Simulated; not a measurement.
# WS2 (Tungstenite): properties at the relaxed cell

Aim: for WS2 (Tungstenite), compute bands, density of states and charges, locate the band edges and the effective masses and compare with the cell as listed.

Computed with an electronic-structure code (DFT PBEsol, scalar-relativistic, plane waves, PAW, unless a step's input says otherwise).

1 further run of the same task is left out (set aside as unsound or not needed).

### Step 1. Starting point

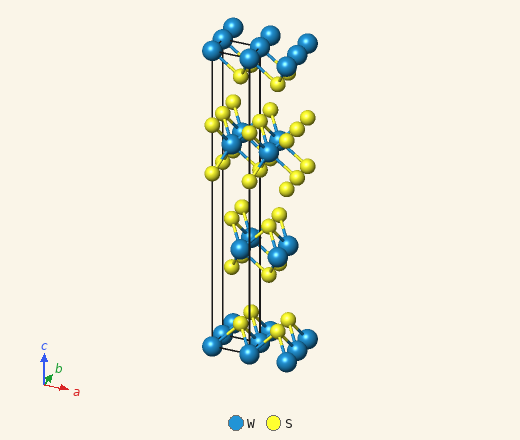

The starting structure, seen slightly off an axis (tungsten blue, sulfur yellow). 2×2×1 cells are drawn. Atoms on the faces are drawn again on the opposite ones. The cell drawn here is the conventional one.

Structure file:

```cif
data_structure
_symmetry_space_group_name_H-M 'P 1'
_symmetry_Int_Tables_number 1
_cell_length_a 6.6246
_cell_length_b 6.6246
_cell_length_c 6.6246
_cell_angle_alpha 27.486
_cell_angle_beta 27.486
_cell_angle_gamma 27.486
_cell_volume 54.66
loop_
_atom_site_label
_atom_site_type_symbol
_atom_site_fract_x
_atom_site_fract_y
_atom_site_fract_z
_atom_site_occupancy
W1 W 0.00067 0.00067 0.00067 1
S1 S 0.25204 0.25204 0.25204 1
S2 S 0.41599 0.41599 0.41599 1
```

This cell was relaxed beforehand with the same method: volume 18.22 Å³/atom, gap on the mesh 1.15 eV.

### Step 2. Electronic structure at the relaxed geometry

input.yaml reads:

```yaml
crystal:
  lattice:
    - [1.5738035139, 0.9086358824, 6.3704662256]
    - [-1.5738035139, 0.9086358824, 6.3704662256]
    - [0.0, -1.8172717648, 6.3704662257]
  atoms:
    - { symbol: W, position: [0.0006715131, 0.0006715131, 0.0006715131] }
    - { symbol: S, position: [0.2520369936, 0.2520369936, 0.2520369936] }
    - { symbol: S, position: [0.4159914932, 0.4159914932, 0.4159914932] }
basis:
  ecutwfc: 420
kpoints:
  mp_grid: { grid: [12, 12, 12] }
  band_path:
    path:
      - [[0.0, 0.0, 0.0], [-0.5, -0.5, -0.5], [-0.5, -0.18022936, -0.81977064]]
      - [[-0.18022936, 0.18022936, -0.5], [0.0, 0.0, -0.5], [0.0, 0.0, 0.0], [0.0, 0.34011468, -0.34011468]]
      - [[-0.34011468, 0.0, -0.65988532], [-0.5, 0.0, -0.5], [0.0, 0.0, 0.0]]
    npoints: 14
hamiltonian:
  xc: pbesol
scf:
  occupations: { method: gaussian, width: 0.02 }
  n_extra_bands: 7
output:
  forces: true
  stress: true
  eigenvalues: true
  populations: true
  dos: { projected: true, de: 0.02, nscf_kmesh: { grid: [18, 18, 18] } }
  bader: true
  write_density: true
  write_potential: true
  elf: true
  volumetric_format: npy
```

On the command line:

```console
dft run input.yaml --threads 1 --pin off --max-ram 2560MiB --backend cpu --events-out ev --progress --plain --runs-dir out
```

The log of the run:

```text
Warning: RAYON_NUM_THREADS=1 ignored (pool sized by the plan → 1); use --threads N
basis.fft_grid_basis auto: the FFT boxes are laid along the combinations [[1, -1, 0], [0, 1, 0], [0, -1, 1]] of the cell's own vectors, 3.148, 6.625 and 3.148 Å long. The dense box has 24×45×24 points. Along the cell's own vectors, as sized, it would have 45×45×45, 3.52 times as many. Of the 6 symmetry operations that the crystal satisfies within crystal.symmetry.tolerance (time reversal apart; of a slab, those that keep its plane) the dense box along the cell's own vectors carries 6, and the one as laid loses 4 of those. basis.fft_grid_basis: typed keeps the cell's own vectors: state it where this run's energies or levels are differenced outside the engine with another run's, or held beside a run that keeps those vectors. Those combinations have planes normal to reciprocal vector 3, as the cell's own vectors have. Each planar average written beside output.write_density, output.write_potential has a row for each plane of the box: 24. The volumetric files lie along those combinations, not along the cell's own vectors: a cube or XSF file states them, and fields.json those of NumPy files.
scf.n_extra_bands = 7 over 13 filled bands (N_el = 26.0): the run solves 20 bands
Engine: dft, x86_64-unknown-linux-gnu
Pseudopotentials: kind: paw
Pseudopotential: W, paw, valence charge 14, recommended cutoff 420 eV (normal), W.paw
Pseudopotential: S, paw, valence charge 6, recommended cutoff 420 eV (normal), S.paw
Functional definition: PBEsol
  exchange = pbesol_x
  correlation = pbesol_c
Crystal: 3 atoms, lattice volume = 54.659 Å³
Basis set: ecut = 420 eV, 1047 PW (Γ), FFT grids on a1−a2, a2, −a2+a3, exchange–correlation on 48×90×48 points (8 copies of the dense FFT grid, shifted against one another)
Bands: 20, of which v1, the nominal top of the filled ones, is band 13 counted from 1 (12 counted from 0)
Symmetry: 6 space group operations
Space group: R3m (ITA 160), of the structure as read, at distance tolerance 3.8e-5 Å
k-points: 189 of 1728 (time reversal used)
Non-local potential: W, projectors of the file, l = 0: 3, l = 1: 2, l = 2: 2, l = 3: 1
Non-local potential: S, projectors of the file, l = 0: 2, l = 1: 2, l = 2: 2
PAW form: soft (Blöchl's): semilocal exchange-correlation on the pseudo side does not see the compensation charge
PAW frozen core: W, regenerated for the run's functional, and the local potential with it (the file was generated under x = pbe(κ = 0.804, μ = 0.2195149727645171), c = pbe(β = 0.06672455060314922))
PAW frozen core: S, regenerated for the run's functional, and the local potential with it (the file was generated under x = pbe(κ = 0.804, μ = 0.2195149727645171), c = pbe(β = 0.06672455060314922))
PAW one-centre angular grid: W, 590 points (default); XC on 64 Gauss nodes
PAW one-centre angular grid: S, 110 points (default); XC on 64 Gauss nodes
Initial density: superposition of atomic densities (neutral atoms: chi_scale 0, normalization atom), corrected by the library's trained network
Initial wavefunctions: pseudopotential atomic-orbital guess
Functional: x = pbesol(κ = 0.804, μ = 0.12345679012345678), c = pbesol(β = 0.046)
SCF iter   1: F=—  HF=-12029.085501 eV  |F-HF|=—  |Δ(HF+E_count)|=         —  Δρ=8.78e-3  dr2=7.89e-2  ethr=1.77e-3  ⟨swp⟩=6.3  Hψ=22115  notcnv=0
preconditioner: auto → none  [insulator: Δε(μ)=1.150 eV  Ē_g=10.791 eV  σ=0.020 eV  W_gap=1.00  n_scr=16 (ndim 8)  ℏωp=21.3 eV  f_vac=0.028  D(μ)=0.00/eV (n_scr^D=0)  ε∞_Penn≈4.9]
SCF iter   2: F=—  HF=-12029.113542 eV  |F-HF|=—  |Δ(HF+E_count)|=   2.80e-2  Δρ=1.10e-2  dr2=2.40e-1  ethr=3.04e-4  ⟨swp⟩=3.5  Hψ=7816  notcnv=0  defer=479  recentre
SCF iter   3: F=—  HF=-12029.075055 eV  |F-HF|=—  |Δ(HF+E_count)|=   3.85e-2  Δρ=3.45e-3  dr2=5.15e-3  ethr=3.04e-4  ⟨swp⟩=2.7  Hψ=5555  notcnv=0  defer=479
SCF iter   4: F=—  HF=-12029.076206 eV  |F-HF|=—  |Δ(HF+E_count)|=   1.15e-3  Δρ=9.75e-4  dr2=2.07e-4  ethr=1.98e-5  ⟨swp⟩=2.4  Hψ=6403  notcnv=0  defer=479
SCF iter   5: F=—  HF=-12029.076423 eV  |F-HF|=—  |Δ(HF+E_count)|=   2.18e-4  Δρ=2.95e-4  dr2=5.40e-5  ethr=7.96e-7  ⟨swp⟩=2.0  Hψ=4625  notcnv=0  defer=479
SCF iter   6: F=—  HF=-12029.076455 eV  |F-HF|=—  |Δ(HF+E_count)|=   3.11e-5  Δρ=1.47e-4  dr2=1.89e-5  ethr=2.08e-7  ⟨swp⟩=2.0  Hψ=4796  notcnv=0  defer=479
SCF iter   7: F=—  HF=-12029.076455 eV  |F-HF|=—  |Δ(HF+E_count)|=   4.81e-7  Δρ=6.55e-5  dr2=3.53e-6  ethr=7.26e-8  ⟨swp⟩=1.1  Hψ=3381  notcnv=0  defer=479
SCF iter   8: F=—  HF=-12029.076455 eV  |F-HF|=—  |Δ(HF+E_count)|=   3.91e-7  Δρ=1.46e-5  dr2=1.25e-7  ethr=1.36e-8  ⟨swp⟩=2.6  Hψ=4525  notcnv=0  defer=479
SCF iter   9: F=-12029.076455 eV  HF=-12029.076455 eV  |F-HF|=1.52e-9  |Δ(HF+E_count)|=   4.08e-8  Δρ=2.58e-6  dr2=2.18e-9  ethr=3.85e-10  ⟨swp⟩=14.1  Hψ=26190  notcnv=0
SCF 1 converged in 9 iterations: F = -12029.076455 eV  dr2 = 2.18e-9
NSCF: frozen V_eff on 101 k-points
NSCF: frozen V_eff on 580 k-points
SCF converged after 9 iterations
Free energy (F): -12029.076455 eV
Harris-Foulkes:  -12029.076455 eV  (|F-HF|=1.52e-9)
Internal energy: -12029.076455 eV  (E = F + TS)
E sigma→0 (E₀):  -12029.076455 eV
Fermi energy:    11.630399 eV
--- Per-component energies (eV) ---
  E_band       = -200.544142
  E_kinetic    = 666.958790
  E_local      = -1904.173324  (includes V_loc(G=0)·N_el)
  E_nonlocal   = 60.337229
  E_hartree    = 764.411215
  E_xc         = -458.762602
  E_vxc        = -415.066606  (∫ρ·V_xc dr)
  E_paw        = -9604.530564  (= ΣΔE_a)
  E_vpaw       = -137.422150  (= ΣTr[D̂ρ^β])
  E_aug_tail   = -0.000066  (compensation charges beyond the density's cutoff)
  E_ewald      = -1553.662824
  E_core_change = 0.345691  (= ΣΔE_core)
  E_smearing   = -0.000000  (= −TS)
  E_closure    = 0.000000  (closes the sum)
  Σ components = -12029.076455   (vs F -12029.076455, Δ=0.00e0)
--- Forces (eV/Å), atoms counted from 1 ---
  atom   1  W      0.00000000    -0.00000000    -0.00009891
  atom   2  S      0.00000000     0.00000000     0.00057823
  atom   3  S      0.00000000    -0.00000000    -0.00050274
  max |Σ_I F_I| component: 2.34e-5 eV/Å
--- Stress (GPa, compression-positive) ---
       -0.021804       0.000000       0.000000
        0.000000      -0.021804       0.000000
        0.000000       0.000000       0.008533
  P = ⅓ Tr σ = -0.0117 GPa (-0.117 kbar)
--- Band table (eV; the first three rows and the last of 189) ---
  k-point 0: bands = ["-63.3180", "-27.6324", "-27.4354", "-27.4354", "-4.4493", "-2.5337", "3.6143", "7.6711", "7.6711", "8.9385", "8.9385", "9.3881", "9.9300", "13.4700", "13.4700", "13.7286", "13.7286", "15.8620", "19.0022", "19.0544"]
  k-point 1: bands = ["-63.3167", "-27.6277", "-27.4615", "-27.4414", "-4.3275", "-2.4958", "3.7625", "7.3642", "7.7913", "8.3910", "8.7477", "9.6316", "9.9758", "13.3285", "13.4198", "13.6133", "13.6994", "16.4147", "19.1518", "19.5196"]
  k-point 2: bands = ["-63.3131", "-27.6147", "-27.5323", "-27.4579", "-3.9799", "-2.3877", "4.1650", "6.6547", "7.5819", "8.1236", "8.3054", "9.5695", "9.9188", "12.7030", "13.3935", "13.5642", "14.1839", "17.4674", "19.3891", "20.1401"]
  k-point 188: bands = ["-63.3180", "-27.6325", "-27.4354", "-27.4354", "-4.3003", "-2.8286", "4.4032", "7.4644", "7.6614", "7.6614", "8.9591", "8.9591", "11.0567", "13.5316", "13.5316", "13.6371", "13.6371", "16.0886", "19.3030", "20.1337"]
--- Löwdin populations: 3 sites ---
  site symbol       q [e]
     0      W     13.5740
     1      S      6.0917
     2      S      6.0938
  spilling = 0.009247 (of n_electrons = 26.000000)
--- Bader charges: 3 sites ---
  site symbol  charge [e]  shift [e]
     0      W      1.3239     0.0051
     1      S     -0.6613     0.0026
     2      S     -0.6626     0.0026
  estimated error of the sums over rays = 2.7e-4 e
```

Run time: 77 s. Hardware: 1 thread of Intel Xeon Platinum 8488C (Sapphire Rapids), shared host; peak memory 0.67 GiB.

By site:

```
atom  Löwdin electrons  Bader charge (e)  Bader volume (Å³)
  W1             13.57             +1.32               12.8
  S2              6.09             -0.66               20.9
  S3              6.09             -0.66               20.9
```

The Löwdin counts miss 0.24 of the 26 electrons, which the atomic orbitals do not span, so they are no charges.

bands.tsv at the labelled points (eV, zero at the valence-band top; the bands nearest the gap):

```tsv
point	band 10	band 11	band 12	band 13	band 14	band 15	band 16	band 17
Γ	-2.12	-2.12	-1.67	-1.13	2.41	2.41	2.67	2.67
T	-3.40	-2.10	-2.10	0.00	2.48	2.48	2.58	2.58
H2	-4.46	-3.91	-2.91	-0.55	1.43	2.68	3.67	5.08
H0	-4.46	-3.91	-2.91	-0.55	1.43	2.68	3.67	5.08
L	-4.00	-2.49	-1.66	-1.58	2.48	2.76	3.72	4.13
Γ	-2.12	-2.12	-1.67	-1.13	2.41	2.41	2.67	2.67
S0	-4.47	-3.87	-2.94	-0.53	1.40	2.68	3.64	5.12
S2	-4.47	-3.87	-2.94	-0.53	1.40	2.68	3.64	5.12
F	-3.95	-2.97	-1.79	-1.43	2.45	2.91	3.33	4.49
Γ	-2.12	-2.12	-1.67	-1.13	2.41	2.41	2.67	2.67
```

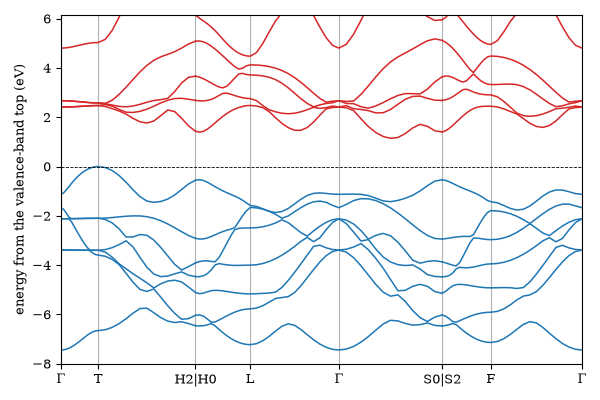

Bands along the path; filled bands blue, empty bands red. Deeper bands lie below the window drawn.

States per cell in windows of 1 eV, from dos.tsv and pdos.tsv (zero at the valence-band top):

| from | to | total | W 5d | S 3p |
| --- | --- | --- | --- | --- |
| -7 | -6 | 2.03 | 0.60 | 1.21 |
| -6 | -5 | 1.69 | 0.43 | 1.08 |
| -5 | -4 | 2.50 | 0.73 | 1.53 |
| -4 | -3 | 2.12 | 0.77 | 1.27 |
| -3 | -2 | 2.94 | 0.66 | 2.13 |
| -2 | -1 | 2.03 | 0.98 | 0.93 |
| -1 | 0 | 0.50 | 0.32 | 0.15 |
| 0 | 1 | 0.00 | 0.00 | 0.00 |
| 1 | 2 | 1.12 | 0.66 | 0.36 |
| 2 | 3 | 3.80 | 2.31 | 1.16 |
| 3 | 4 | 1.68 | 0.84 | 0.61 |
| 4 | 5 | 1.47 | 0.63 | 0.55 |
| 5 | 6 | 0.73 | 0.07 | 0.11 |
| 6 | 7 | 1.06 | 0.04 | 0.15 |

Below -7 eV lie 12 or so more states.

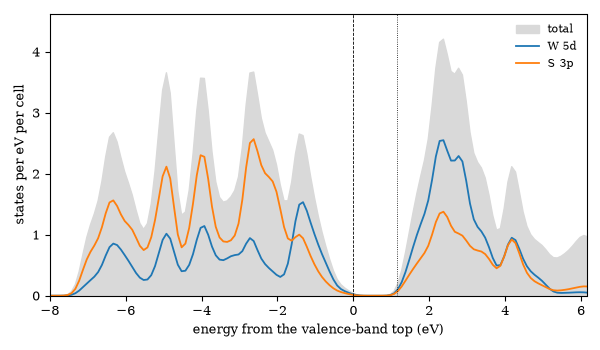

Total and projected density of states, smoothed over about 0.40 eV. The dotted line marks the lowest empty level found on the path.

Axes a, b and c in the maps are those of this run's conventional cell (a, b, c = 3.148, 3.148, 19.111 Å).

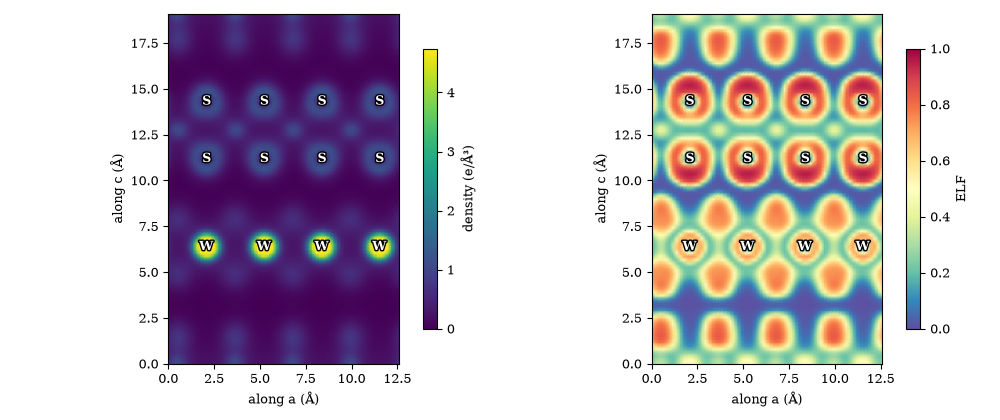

Density (left) and ELF (right) in a lattice plane of the grid's cell (edges 3.15 and 19.11 Å, at 0.333 of the third edge), which holds W and S. Only atoms in the plane are labelled; the density scale stops at 4.74 e/Å³. Both are smooth fields of the valence electrons: close to the nuclei they are not physical.

Maxima of ELF outside the ion cores: 0.96 beside S, off the lines to its neighbours, 0.9 Å from S; 0.87 on the S–W line, 0.8 Å from S; 0.86 in the shell around S, 0.8 Å from S.

(Continued in part 2 of 2.)
